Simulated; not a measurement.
**Al2NH (triplet): from a generated start to a stationary point**

Aim: relax a generated start of Al2NH (triplet) and see which bonds hold.

Program: an electronic-structure code, Gaussian basis. Level of theory: UKS PBE0/def2-TZVP. These are calculated values, not measurements.

## Step 1: Where the work starts

4 atoms, charge 0, spin multiplicity 3.

Atoms are counted from 1 here; the program's logs count them from 0.

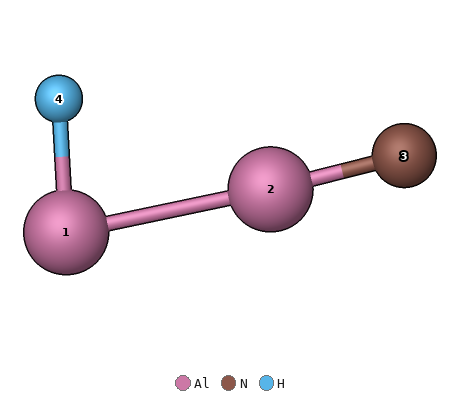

Start geometry, drawn with aluminium pink, nitrogen brown, hydrogen blue; atoms are numbered from 1 in the order of the file.

Geometry (Å):

| atom | x (Å) | y (Å) | z (Å) |
| --- | --- | --- | --- |
| Al1 | -1.86406 | -0.28932 | -0.00265 |
| Al2 | 0.69725 | 0.05537 | 0.00066 |
| N3 | 2.37932 | 0.35218 | 0.00327 |
| H4 | -1.82952 | 1.36864 | 0.00776 |

The start was built by rule and, where that kept it together, relaxed with GFN2-xTB. Sticks and bond lists go by distance. 

## Step 2: The run

The input, in.yaml:

```yaml
crystal:
  periodic: [false, false, false]
  atoms:
    - {symbol: Al, position_ang: [-1.864063, -0.289324, -0.002649]}
    - {symbol: Al, position_ang: [0.697250, 0.055371, 0.000659]}
    - {symbol: N, position_ang: [2.379322, 0.352182, 0.003274]}
    - {symbol: H, position_ang: [-1.829522, 1.368641, 0.007761]}
basis:
  gaussian: {orbitals: def2-TZVP}
magnetization: {spin_polarized: true, initial_magnetization: 2}
hamiltonian: {xc: pbe0}
relax: {f_tol: 0.004, max_steps: 80}
```

Command:

```bash
dft run in.yaml --threads 1 --pin off --events-out ev --progress --plain --max-ram 2176MiB
```

Log, cut to the lines that bear on the results:

```text
Functional definition: PBE0
  name "PBE0"
  cite "Adamo & Barone, J. Chem. Phys. 110, 6158 (1999) doi:10.1063/1.478522"
  cite "Perdew, Burke & Ernzerhof, Phys. Rev. Lett. 77, 3865 (1996) doi:10.1103/PhysRevLett.77.3865"
  parent pbe
[...]
757 factors; their error is unknown
[...]
mean field -14687.96635926 eV, -539.7728078417 hartree, gradient 7.7e-6 eV, S^2 2.066168; 5 other end points of the search recorded, 0 dependent functions left out
[...]
reference -14687.96638717 eV, -539.7728088671 hartree; 18, 16 occupied and 93, 95 virtual orbitals, 757 factors
relax step   1: F+E_penalty+E_count = -14687.96635926 eV  Δ(F+E_penalty+E_count) = +0.000e0 eV  max|allowed force component| = 1.297e0 eV/Å  Δτ_max = 0.0000 Å  (124 SCF iters, accepted)
[...]
relax step   3: F+E_penalty+E_count = -14688.14396580 eV  Δ(F+E_penalty+E_count) = -6.438e-2 eV  max|allowed force component| = 2.239e-1 eV/Å  Δτ_max = 0.1938 Å  (63 SCF iters, accepted)
[...]
relax step   5: F+E_penalty+E_count = -14688.21293081 eV  Δ(F+E_penalty+E_count) = -3.077e-2 eV  max|allowed force component| = 7.265e-1 eV/Å  Δτ_max = 0.1531 Å  (64 SCF iters, accepted)
[...]
relax step   7: F+E_penalty+E_count = -14688.22053109 eV  Δ(F+E_penalty+E_count) = +1.133e-2 eV  max|allowed force component| = 1.310e-1 eV/Å  Δτ_max = 0.1080 Å  (68 SCF iters, rejected (line search))
[...]
relax step   8: F+E_penalty+E_count = -14688.23399668 eV  Δ(F+E_penalty+E_count) = -2.140e-3 eV  max|allowed force component| = 1.385e-2 eV/Å  Δτ_max = 0.0353 Å  (59 SCF iters, accepted)
[...]
relax step   9: F+E_penalty+E_count = -14688.23402397 eV  Δ(F+E_penalty+E_count) = -2.728e-5 eV  max|allowed force component| = 1.095e-3 eV/Å  Δτ_max = 0.0027 Å  (54 SCF iters, accepted)
757 factors; their error is unknown
[...]
mean field -14688.23402397 eV, -539.7826443382 hartree, gradient 4.8e-6 eV, S^2 2.099396; 6 other end points of the search recorded, 0 dependent functions left out
[...]
reference -14688.23405324 eV, -539.7826454138 hartree; 18, 16 occupied and 93, 95 virtual orbitals, 757 factors
Total energy: -14688.23405324 eV, -539.7826454138 hartree
Atom 0 at    -1.618858    -0.014822    -0.000818 Å, force    -0.001095     0.000051    -0.000000 eV/Å
Atom 1 at     0.950745     0.320312     0.002434 Å, force     0.000967     0.000395     0.000003 eV/Å
Atom 2 at     2.656820    -0.067177     0.000769 Å, force     0.000511    -0.000312    -0.000002 eV/Å
Atom 3 at    -2.605720     1.248557     0.006660 Å, force    -0.000384    -0.000134    -0.000001 eV/Å
Dipole moment:    -1.010778     0.117287     0.000283 e Å
```

Wall time 56 s (1 thread of Intel Xeon 6975P-C, shared host); peak memory 0.31 GiB.

Relaxation path: (the energy doesn't fall at every step)

| step | energy from step 1 (eV) | largest force component (eV/Å) |
| --- | --- | --- |
| 1 | 0.0000 | 1.2973 |
| 2 | -0.1132 | 0.4869 |
| 3 | -0.1776 | 0.2239 |
| 4 | -0.2158 | 0.8442 |
| 5 | -0.2466 | 0.7265 |
| 6 | -0.2655 | 0.0809 |
| 7 | -0.2542 | 0.1310 |
| 8 | -0.2676 | 0.0139 |
| 9 | -0.2677 | 0.0011 |

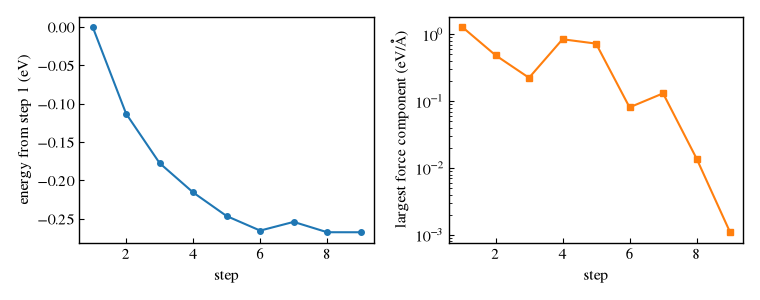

Energy and force, step by step.

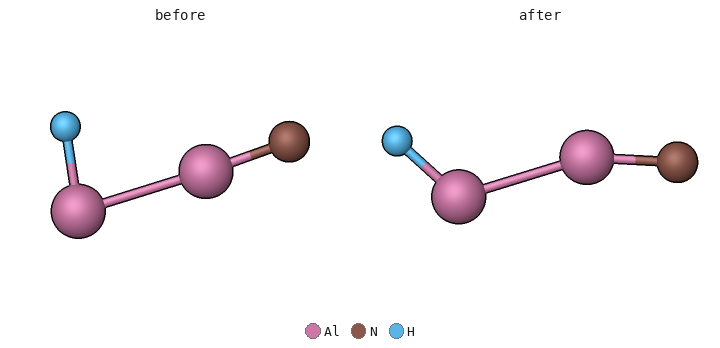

Before and after, at one scale.

Bond lengths before and after, largest changes first:

| bond | before (Å) | after (Å) | change (Å) |
| --- | --- | --- | --- |
| Al1–H4 | 1.658 | 1.603 | -0.055 |
| Al2–N3 | 1.708 | 1.750 | +0.041 |
| Al1–Al2 | 2.584 | 2.591 | +0.007 |

Mulliken charges at the end point, from the report:

| atom | value (e) |
| --- | --- |
| Al1 | 0.22 |
| Al2 | 0.23 |
| N3 | -0.38 |
| H4 | -0.07 |

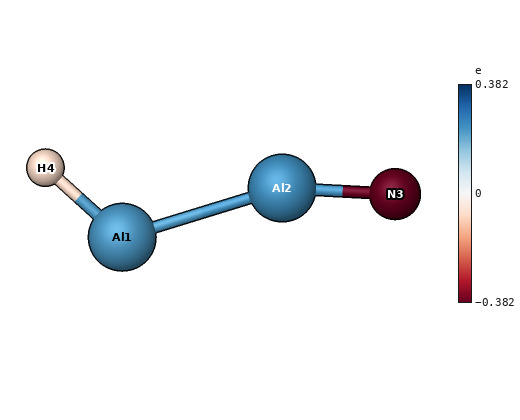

Mulliken charges at the end point, from the report, as colours on the atoms.

At the end: Bond lengths: Al1–Al2 2.591 Å, Al1–H4 1.603 Å, Al2–N3 1.750 Å. Angles: Al2–Al1–H4 120.6°, Al1–Al2–N3 159.8°.

## Step 3: Summary of results

```
                  quantity           value
                     steps               9
             energy gained        0.268 eV
shift from the start (rms)         0.534 Å
              total energy  -14688.2341 eV
             dipole moment          4.89 D
                      ⟨S²⟩           2.099
```

What this shows: The bonds of the start are those of the end. Al1–H4 went from 1.658 to 1.603 Å. No vibrations were run, so this is a stationary point, not a proven minimum, and this spin need not be the ground state's.
